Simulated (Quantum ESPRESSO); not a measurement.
# O K-edge XANES of CaO (Lime, Fm-3m), part 2 of 4

What does one-electron theory with a core hole give for the O K edge of CaO (Lime, Fm-3m)?

Quantum ESPRESSO 7.5; X-ray absorption near-edge structure, plane-wave PAW PBE, one-electron final states by a Lanczos continued fraction.

So far. Step 2 (The field without a hole): The mesh shows a gap of 3.66 eV, so the hole is first treated in a charged cell, without the excited electron. Step 3 (Spectrum without a core hole, O atom 2): Main maxima below 24 eV (height): 3.8 eV (2.17), 5.0 eV (1.72), 6.5 eV (2.28), 10.5 eV (1.64), 14.3 eV (1.16) and 22.5 eV (1.18). A K edge sees empty p states on the absorber.

## Step 6: The atom with a core hole

Level of this step: all-electron atom with a core hole and its PAW potential, PBE, scalar-relativistic (Quantum ESPRESSO).

The frozen core must hold the hole, so the absorber gets a data set of its own.

O.pbe-n-kjpaw-1sch.ld1.in

```
&input
   title='O', zed=8., rel=1, iswitch=3, dft='PBE',
   config='1s1 2s2 2p5'
/
&inputp
   file_pseudopw='O.pbe-n-kjpaw-1sch.UPF', author='',
   lpaw=.true.,
   pseudotype=3,
   lloc=-1,
   rcloc=1.1,
   which_augfun='PSQ',
   rmatch_augfun_nc=.true.,
   nlcc=.true.,
   new_core_ps=.true.,
   rcore=0.7,
   tm=.true.,
   zval=7,
   lgipaw_reconstruction=.true., use_paw_as_gipaw=.true.
/
4
2S  1  0  2.00  0.00  1.00  1.30  0.0
2S  1  0  0.00  1.00  1.00  1.30  0.0
2P  2  1  5.00  0.00  0.90  1.35  0.0
2P  2  1  0.00  0.05  0.90  1.35  0.0
```

Started as:

```bash
> ld1.x < O.pbe-n-kjpaw-1sch.ld1.in > O.pbe-n-kjpaw-1sch.ld1.out
```

What it wrote:

```text
     [... banner and references ...]
PAW data will be used for GIPAW calculation
     --------------------------- All-electron run ----------------------------

     O
     scalar relativistic calculation

     atomic number is  8.00
     dft =PBE   lsd =0 sic =0 latt =0  beta=0.20 tr2=1.0E-14
     Exchange-correlation= PBE
                           (   1   4   3   4   0   0   0)
     mesh =1095 r(mesh) =  99.04343 a.u. xmin = -7.00 dx = 0.01250
     1 Ry =  13.60569312 eV, c = 137.03599908

     n l     nl                  e(Ry)          e(Ha)          e(eV)
     1 0     1S 1( 1.00)       -42.2555       -21.1277      -574.9151
     2 0     2S 1( 2.00)        -1.9484        -0.9742       -26.5092
     2 1     2P 1( 5.00)        -0.8534        -0.4267       -11.6109

     final scf error:  9.0E-15 reached in  28 iterations

     Etot =    -110.691273 Ry,     -55.345636 Ha,   -1506.031488 eV

     Ekin =     110.377054 Ry,      55.188527 Ha,    1501.756329 eV
     Encl =    -271.747232 Ry,    -135.873616 Ha,   -3697.309445 eV
     Eh   =      64.143532 Ry,      32.071766 Ha,     872.717207 eV
     Exc  =     -13.464627 Ry,      -6.732313 Ha,    -183.195579 eV

     normalization and overlap integrals

     s(1S/1S) =  1.000000  <r> =   0.1922  <r2> =    0.0497  r(max) =   0.1266
     s(1S/2S) = -0.000243
     s(2S/2S) =  1.000000  <r> =   1.0648  <r2> =    1.3830  r(max) =   0.8151
     s(2P/2P) =  1.000000  <r> =   1.0977  <r2> =    1.6069  r(max) =   0.7104

     ------------------------ End of All-electron run ------------------------

     --------------------- Generating PAW atomic setup --------------------

      Generating local potential from pseudized AE potential:
      Matching radius rcloc =   1.1000

[...]
(   1   4   3   4   0   0   0)
     mesh =1095 r(mesh) =  99.04343 a.u. xmin = -7.00 dx = 0.01250
     1 Ry =  13.60569312 eV, c = 137.03599908

     n l     nl                  e(Ry)          e(Ha)          e(eV)
[...]
final scf error:  9.0E-15 reached in  28 iterations

     Etot =    -110.691273 Ry,     -55.345636 Ha,   -1506.031488 eV

     Ekin =     110.377054 Ry,      55.188527 Ha,    1501.756329 eV
     Encl =    -271.747232 Ry,    -135.873616 Ha,   -3697.309445 eV
     Eh   =      64.143532 Ry,      32.071766 Ha,     872.717207 eV
     Exc  =     -13.464627 Ry,      -6.732313 Ha,    -183.195579 eV

     normalization and overlap integrals

     s(1S/1S) =  1.000000  <r> =   0.1922  <r2> =    0.0497  r(max) =   0.1266
     s(1S/2S) = -0.000243
     s(2S/2S) =  1.000000  <r> =   1.0648  <r2> =    1.3830  r(max) =   0.8151
     s(2P/2P) =  1.000000  <r> =   1.0977  <r2> =    1.6069  r(max) =   0.7104

     ------------------------ End of All-electron run ------------------------

     ---------------------- Testing the pseudopotential ----------------------

     O
     scalar relativistic calculation

     atomic number is  8.00   valence charge is  7.00
     dft = SLA  PW   PBX  PBC   lsd =0 sic =0 latt =0  beta=0.20 tr2=1.0E-14
     mesh =1095 r(mesh) =  99.04343 xmin = -7.00 dx = 0.01250

     n l     nl             e AE (Ry)        e PS (Ry)    De AE-PS (Ry)
     1 0     2S   1( 2.00)       -1.94839       -1.94839        0.00000
     2 1     2P   1( 5.00)       -0.85338       -0.85339        0.00001

     eps = 6.0E-18  iter =  4

     Etot =    -110.691273 Ry,     -55.345636 Ha,   -1506.031488 eV
     Etotps =   -51.563652 Ry,     -25.781826 Ha,    -701.559225 eV

     Ekin =      48.398334 Ry,      24.199167 Ha,     658.492884 eV
     Encl =    -128.343327 Ry,     -64.171663 Ha,   -1746.199920 eV
     Ehrt =      41.845963 Ry,      20.922981 Ha,     569.343330 eV
     Ecxc =     -13.464622 Ry,      -6.732311 Ha,    -183.195520 eV
     (Ecc =      -0.076871 Ry,      -0.038436 Ha,      -1.045890 eV)

     ---------------------- End of pseudopotential test ----------------------
```

It took 0.63 s on 1 MPI rank of Arm Neoverse V2, shared host; peak memory 0.12 GiB.

Removing the core electron and adding it to the valence shell costs the free atom 534.9 eV.

## Step 7: Supercell with FCH, O atom 2

The holes are 5.9 Å apart. The excited electron is left out and a uniform background balances the charge.

scf.in

```
&control
   calculation='scf', prefix='x', pseudo_dir='../pp', outdir='tmp', tprnfor=.true.
/
&system
   ibrav=0, nat=12, ntyp=3, nbnd=52
   ecutwfc=50, ecutrho=360
   occupations='fixed'
   tot_charge=1
/
&electrons
   conv_thr=1.2e-07, electron_maxstep=120
   mixing_beta=0.5
/
ATOMIC_SPECIES
Ca 1.0 Ca.pbe-spn-kjpaw.UPF
Oh 1.0 O.pbe-n-kjpaw-1sch.UPF
O 1.0 O.pbe-n-kjpaw.UPF
CELL_PARAMETERS angstrom
  4.81300000 -2.40650000 2.40650000
  2.40650000 2.40650000 4.81300000
  -2.40650000 -4.81300000 2.40650000
ATOMIC_POSITIONS crystal
Ca   0.00000000 0.00000000 0.00000000
Ca   0.33333333 0.33333333 0.00000000
Ca   0.16666667 0.16666667 0.50000000
Ca   0.66666667 0.66666667 0.00000000
Ca   0.50000000 0.50000000 0.50000000
Ca   0.83333333 0.83333333 0.50000000
Oh   0.08333333 0.58333333 0.75000000
O    0.41666667 0.91666667 0.75000000
O    0.25000000 0.75000000 0.25000000
O    0.75000000 0.25000000 0.75000000
O    0.58333333 0.08333333 0.25000000
O    0.91666667 0.41666667 0.25000000
K_POINTS automatic
4 4 3 0 0 0
```

Started as:

```bash
> OMP_NUM_THREADS=1 mpirun --oversubscribe --bind-to none -np 8 pw.x -nk 8 -in scf.in > scf.out
```

What it wrote:

```text
     [... banner and references ...]
[banner, memory and clock lines left out]
using ibrav=0 with symmetry is DISCOURAGED, use correct ibrav instead

     G-vector sticks info

     bravais-lattice index     =            0
     lattice parameter (alat)  =      11.1394  a.u.
     unit-cell volume          =    1128.5880 (a.u.)^3
     number of atoms/cell      =           12
     number of atomic types    =            3
     number of electrons       =        96.00
     number of Kohn-Sham states=           52
     kinetic-energy cutoff     =      50.0000  Ry
     charge density cutoff     =     360.0000  Ry
     scf convergence threshold =      1.2E-07
     mixing beta               =       0.5000
     number of iterations used =            8  plain     mixing
     Exchange-correlation= SLA  PW   PBX  PBC
                           (   1   4   3   4   0   0   0)

     celldm(1)=  11.139363  celldm(2)=   0.000000  celldm(3)=   0.000000
     celldm(4)=   0.000000  celldm(5)=   0.000000  celldm(6)=   0.000000

     crystal axes: (cart. coord. in units of alat)
               a(1) = (   0.816497  -0.408248   0.408248 )
               a(2) = (   0.408248   0.408248   0.816497 )
               a(3) = (  -0.408248  -0.816497   0.408248 )

     reciprocal axes: (cart. coord. in units 2 pi/alat)
               b(1) = (  1.020621 -0.612372 -0.204124 )
               b(2) = ( -0.204124  0.612372  1.020621 )
               b(3) = ( -0.612372 -0.612372  0.612372 )

     PseudoPot. #1 for Ca:     Pseudo is Projector augmented-wave + core cor, Zval = 10.0

     ../pp/O.pbe-n-kjpaw-1sch.UPF
     Pseudo is Projector augmented-wave + core cor, Zval =  7.0
     Shape of augmentation charge: PSQ
[...]
estimated scf accuracy    <       0.00000029 Ry

     iteration # 29     ecut=    50.00 Ry     beta= 0.50
     Davidson diagonalization with overlap
     ethr =  1.78E-10,  avg # of iterations =  5.0

     End of self-consistent calculation

          k = 0.0000 0.0000 0.0000 (  6787 PWs)   bands (ev):

   -29.8716 -29.7710 -29.7487 -29.7485 -29.7476 -29.7474 -13.2921 -11.5430
   -11.3393 -11.2892 -11.2506 -11.1123 -11.0043 -10.9939 -10.9370 -10.8701
   -10.8050 -10.7813 -10.7333 -10.6692 -10.6557 -10.6223 -10.6215 -10.6175
   -10.5280  -7.3060  -6.7606  -6.6924  -6.6909  -6.3931   2.0067   2.0368
     2.0382   5.7459   6.3106   6.3383   6.5870   6.6102   6.8924   6.9008
     6.9302   6.9450   7.0359   7.0522   7.1086   7.8431   7.8488   7.8672
    12.3471  13.5402  13.8129  13.9901

     [... bands of 16 further k-points ...]

     highest occupied, lowest unoccupied level (ev):     7.8672   11.5414

!    total energy              =   -1063.82891580 Ry
     total all-electron energy =     -9030.817092 Ry
     estimated scf accuracy    <       0.00000009 Ry

     The total energy is the sum of the following terms:
     one-electron contribution =    -157.09182560 Ry
     hartree contribution      =     131.79361850 Ry
     xc contribution           =    -119.97700775 Ry
     ewald contribution        =    -506.32765720 Ry
     one-center paw contrib.   =    -412.22604375 Ry

     convergence has been achieved in  29 iterations

     Forces acting on atoms (cartesian axes, Ry/au):

     atom    1 type  1   force =    -0.00296308   -0.00296008    0.04508333
     atom    2 type  1   force =    -0.00145020   -0.04364213    0.00145020
     atom    3 type  1   force =     0.00296308    0.00296008   -0.04508333
[...]
atom   11 type  3   force =     0.00000000    0.00000000    0.00000000
     atom   12 type  3   force =     0.00407794    0.00000000    0.00407794

     Total force =     0.109929     Total SCF correction =     0.000148

     XML data file, charge density, pseudopotentials, collected wavefunctions
```

Elapsed: 1.8 min, on 8 MPI ranks; peak memory 0.22 GiB.

Energy with the hole: -122870.526 eV, cores included.

## Step 8: Spectrum with FCH, O atom 2

The Lanczos recursion gives the spectrum without computing empty bands; each polarisation needs a run of its own on the full k mesh. xe0 is set between filled and empty states, and states below it are cut. The file of filecore holds the core orbital, taken from the hole-free data set.

xspectra.in

```
&input_xspectra
   calculation='xanes_dipole', edge='K'
   prefix='x', outdir='tmp', xiabs=2, xe0=9.7043
   xonly_plot=.false., x_save_file='xanes.sav'
   xniter=3000, xcheck_conv=20, xerror=0.005
   xcoordcrys=.false., xepsilon(1)=1, xepsilon(2)=0, xepsilon(3)=0
/
&plot
   xnepoint=413, xemin=-10, xemax=45, terminator=.true., cut_occ_states=.true.
   xgamma=0.4
/
&pseudos
   filecore='../O.wfc'
/
&cut_occ
   cut_desmooth=0.1, cut_stepl=0.05, cut_stepu=0.05, cut_ierror=1e-5
/
5 5 4 0 0 0
```

xspectra_1.in, as its differences from xspectra.in of step 8:

```diff
@@ -5,3 +5,3 @@
    xniter=3000, xcheck_conv=20, xerror=0.005
-   xcoordcrys=.false., xepsilon(1)=1, xepsilon(2)=0, xepsilon(3)=0
+   xcoordcrys=.false., xepsilon(1)=0, xepsilon(2)=1, xepsilon(3)=0
 /
```

Started as:

```bash
> OMP_NUM_THREADS=1 mpirun --oversubscribe --bind-to none -np 8 xspectra.x -nk 8 -in xspectra.in > xspectra.out
```

What it wrote:

```text
     [... banner and references ...]
Reading input_file

     calculation: xanes_dipole

     xepsilon  [cartesian coordinates]:   1.000000   0.000000   0.000000

     xonly_plot: FALSE
        => complete calculation: Lanczos + spectrum plot

     filecore (core-wavefunction file): ../O.wfc

     main plot parameters:
        cut_occ_states: TRUE
        gamma_mode:  constant
        -> using xgamma [eV]:  0.40
        xemin [eV]: -10.00
        xemax [eV]:  45.00
        xnepoint:  413
        xe0 [eV]:   9.704300 (energy zero read in input file)

     WARNING: variable ef_r is obsolete

                      Reading SCF save directory: x.save

     tmp/x.save/

     Exchange-correlation= PBE
                           (   1   4   3   4   0   0   0)

     G-vector sticks info

                           Getting the Fermi energy

     From SCF save directory:
        ehomo [eV]:    7.8672 (highest occupied level)
        elumo [eV]:   11.5414 (lowest occupied level)
        ef    [eV]:    7.8672

     -> ef (in eV) will be written in x_save_file

                           Energy zero of the spectrum

     -> ef will NOT be used as energy zero of the spectrum
       (because xe0 read in input file)

     G-vector sticks info

     bravais-lattice index     =            0
     lattice parameter (alat)  =      11.1394  a.u.
     unit-cell volume          =    1128.5880 (a.u.)^3
     number of atoms/cell      =           12
     number of atomic types    =            3
     number of electrons       =        96.00
     number of Kohn-Sham states=           52
     kinetic-energy cutoff     =      50.0000  Ry
     charge density cutoff     =     360.0000  Ry
     Exchange-correlation= PBE
                           (   1   4   3   4   0   0   0)

     celldm(1)=  11.139363  celldm(2)=   0.000000  celldm(3)=   0.000000
     celldm(4)=   0.000000  celldm(5)=   0.000000  celldm(6)=   0.000000

     crystal axes: (cart. coord. in units of alat)
               a(1) = (   0.816497  -0.408248   0.408248 )
               a(2) = (   0.408248   0.408248   0.816497 )
               a(3) = (  -0.408248  -0.816497   0.408248 )

     reciprocal axes: (cart. coord. in units 2 pi/alat)
               b(1) = (  1.020621 -0.612372 -0.204124 )
               b(2) = ( -0.204124  0.612372  1.020621 )
               b(3) = ( -0.612372 -0.612372  0.612372 )

     PseudoPot. #1 for Ca:     Pseudo is Projector augmented-wave + core cor, Zval = 10.0

     ../pp/O.pbe-n-kjpaw-1sch.UPF
     Pseudo is Projector augmented-wave + core cor, Zval =  7.0
     Shape of augmentation charge: PSQ
     Using radial grid of 1095 points,  4 beta functions with:
                l(1) =   0
                l(2) =   0
                l(3) =   1
                l(4) =   1
     Q(r) pseudized with 0 coefficients

     ../pp/O.pbe-n-kjpaw.UPF
     Pseudo is Projector augmented-wave + core cor, Zval =  6.0
     Shape of augmentation charge: PSQ
     Using radial grid of 1095 points,  4 beta functions with:
                l(1) =   0
                l(2) =   0
                l(3) =   1
                l(4) =   1
     Q(r) pseudized with 0 coefficients

     atomic species   valence    mass     pseudopotential
     Ca               10.00     1.00000     Ca( 1.00)
     Oh                7.00     1.00000     O ( 1.00)
     O                 6.00     1.00000     O ( 1.00)

      4 Sym. Ops., with inversion, found

   Cartesian axes

     site n.     atom                  positions (alat units)
         1        Ca     tau(   1) = (   0.0000000   0.0000000   0.0000000  )
         2        Ca     tau(   2) = (   0.4082483  -0.0000000   0.4082483  )
         3        Ca     tau(   3) = (   0.0000000  -0.4082483   0.4082483  )
         4        Ca     tau(   4) = (   0.8164966   0.0000000   0.8164966  )
         5        Ca     tau(   5) = (   0.4082483  -0.4082483   0.8164966  )
         6        Ca     tau(   6) = (   0.8164966  -0.4082483   1.2247449  )
         7        Oh     tau(   7) = (  -0.0000000  -0.4082483   0.8164966  )
         8        O      tau(   8) = (   0.4082483  -0.4082483   1.2247449  )
         9        O      tau(   9) = (   0.4082483   0.0000000   0.8164966  )
        10        O      tau(  10) = (   0.4082483  -0.8164966   0.8164966  )
        11        O      tau(  11) = (   0.4082483  -0.4082483   0.4082483  )
        12        O      tau(  12) = (   0.8164966  -0.4082483   0.8164966  )

     number of k points=   100

     Number of k-points >= 100: set verbosity='high' to print them.

     Dense  grid:   130123 G-vectors     FFT dimensions: (  72,  72,  72)

     Smooth grid:    53955 G-vectors     FFT dimensions: (  54,  54,  54)

     The potential is recalculated from file :
     tmp/x.save/charge-density

     Starting wfcs are   72 atomic wfcs
     Checking if some PAW data can be deallocated...

               Reading core wavefunction file for the absorbing atom

     ../O.wfc successfully read

                              Attributing the PAW radii
                     for the absorbing atom [units: Bohr radius]

        PAW proj 1: r_paw(l= 0)= 1.95  (1.5*r_cut)
        PAW proj 2: r_paw(l= 0)= 1.95  (1.5*r_cut)
        PAW proj 3: r_paw(l= 1)= 2.03  (1.5*r_cut)
        PAW proj 4: r_paw(l= 1)= 2.03  (1.5*r_cut)

        NB: The calculation will not necessary use all these r_paw values.
            - For a edge in the electric-dipole approximation,
              only the r_paw(l=1) values are used.
            - For a K edge in the electric-quadrupole approximation,
              only the r_paw(l=2) values are used.

            - For a L2 or L3 edge in the electric-quadrupole approximation,

              all projectors (s, p and d) are used.

                          Starting XANES calculation
                     in the electric dipole approximation

     Method of calculation based on the Lanczos recursion algorithm
        - STEP 1: Construction of a kpoint-dependent Lanczos basis,
          in which the Hamiltonian is tridiagonal (each 'iter'
          corresponds to the calculation of one more Lanczos vector)
        - STEP 2: Calculation of the cross-section as a continued fraction
          averaged over the k-points.

     ... Begin STEP 1 ...

        Radial transition matrix element(s) used in the calculation of the
        initial vector of the Lanczos basis (|tilde{phi}_abs> normalized)
        | For PAW proj. (l=1) #1: radial matrix element =   0.158955460
        | For PAW proj. (l=1) #2: radial matrix element =   0.203554481

NB: the    13 k-point are not all listed below because npool=  8
        |-------------------------------------------------------------
        ! k-point #     1:  ( 0.0000,  0.0000,  0.0000),  0.0200,   1
        |-------------------------------------------------------------
 okvan= T
        |   Norm of the initial Lanczos vector: 0.10981434E+00
        |   Estimated error at iter     20:   1.00542234
        |   Estimated error at iter     40:   0.62485357
        |   Estimated error at iter     60:   0.31227649
        |   Estimated error at iter     80:   0.35841329
        |   Estimated error at iter    100:   0.26202362
[...]
!   => CONVERGED at iter    340 with error=  0.00342308
        |-------------------------------------------------------------
        ! k-point #     2:  (-0.1531, -0.1531,  0.1531),  0.0200,   1
        |-------------------------------------------------------------
 okvan= T
        |   Norm of the initial Lanczos vector: 0.10981495E+00
[...]
!   => CONVERGED at iter    380 with error=  0.00485060
        |-------------------------------------------------------------
     [... 10 further k-points ...]
        ! k-point #    13:  (-0.1225,  0.3674,  0.6124),  0.0200,   1
        |-------------------------------------------------------------
 okvan= T
        |   Norm of the initial Lanczos vector: 0.10980464E+00
[...]
|   Estimated error at iter    480:   0.00576610
        |   Estimated error at iter    500:   0.00671472
        |   Estimated error at iter    520:   0.00703018
        !   => CONVERGED at iter    540 with error=  0.00281902

     Results of STEP 1 successfully written in x_save_file
     x_save_file name:
     ->  xanes.sav
     x_save_file version:  2

     ... End STEP 1 ...

     ... Begin STEP 2 ...

     The spectrum is calculated using the following parameters:
        xe0 [eV]:    9.7043
        the occupied states are elimintate from the spectrum
        xemin [eV]: -10.00
        xemax [eV]:  45.00
        xnepoint:  413
        constant broadening parameter [eV]:    0.400
        Core level energy [eV]:  -543.1
         (from electron binding energy of neutral atoms in X-ray data booklet)

     Cross-section successfully written in xanes.dat

     ... End STEP 2 ...

                                END JOB XSpectra
```

Wall time 2 min (8 MPI ranks); peak memory 0.15 GiB.

The O K spectrum, O atom 2, full core hole (charged cell) (energy from the lowest empty level; intensity scaled to a mean of 1 over the first 20 eV; the points at xe0, where the cut of filled states can leave a spike, are interpolated):

```tsv
E (eV)	intensity
-2.0	0.06
-0.5	0.13
1.0	0.61
2.5	2.33
4.0	1.55
5.5	1.58
7.0	1.01
8.5	0.80
10.0	1.34
11.5	0.76
13.0	0.60
14.5	0.71
16.0	0.44
17.5	0.58
19.0	0.55
20.5	1.07
22.0	1.71
23.5	2.87
25.0	0.77
26.5	0.40
28.0	0.35
29.5	0.67
31.0	0.85
```

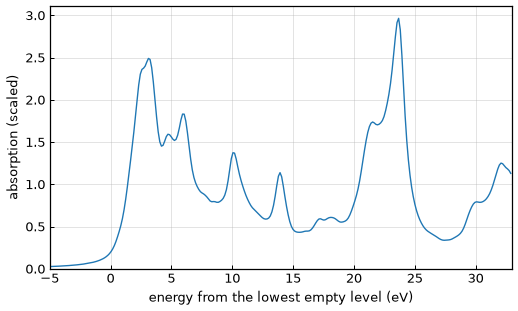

The O K edge, O atom 2, full core hole (charged cell): main maxima at 3.1, 5.9 and 23.7 eV.

Main maxima below 24 eV (height): 3.1 eV (2.49), 4.7 eV (1.59), 5.9 eV (1.83), 10.1 eV (1.37), 13.9 eV (1.14) and 23.7 eV (2.96). 

The hole costs E(hole) − E(ground) = 527.20 eV, and the lowest empty level of the hole cell lies at 11.54 eV, which puts the zero at 538.74 eV. One term is added: -8.91 eV, since the hole is spin-paired here and a spin-polarised one costs that much less in the free atom (computed apart). The photon energy is then 529.83 eV. The functional and the charged cell's background leave an error of a few eV in such absolute values.

(Continued in part 3 of 4.)

[Banner, clock and machine lines of the logs are left out without a mark of their own.]

[Logs are printed without paths, hosts, clocks, repeated set-up lines and the standing remarks that a program may print on its own settings, such as how far it seeks lower states.]

[Hosts, paths, dates, database ids (printed as entryN), source tags and the programs' standing remarks are cut or masked in the printed files.]

[Lists of maxima count a maximum above −3 eV only where it reaches 4 % of the highest in the window and stands out from its surroundings by 2 % of it (1.5 % where it reaches 55 %); shoulders and weaker maxima are passed over, and of the rest the first, up to two pre-edge ones and the few strongest are named.]
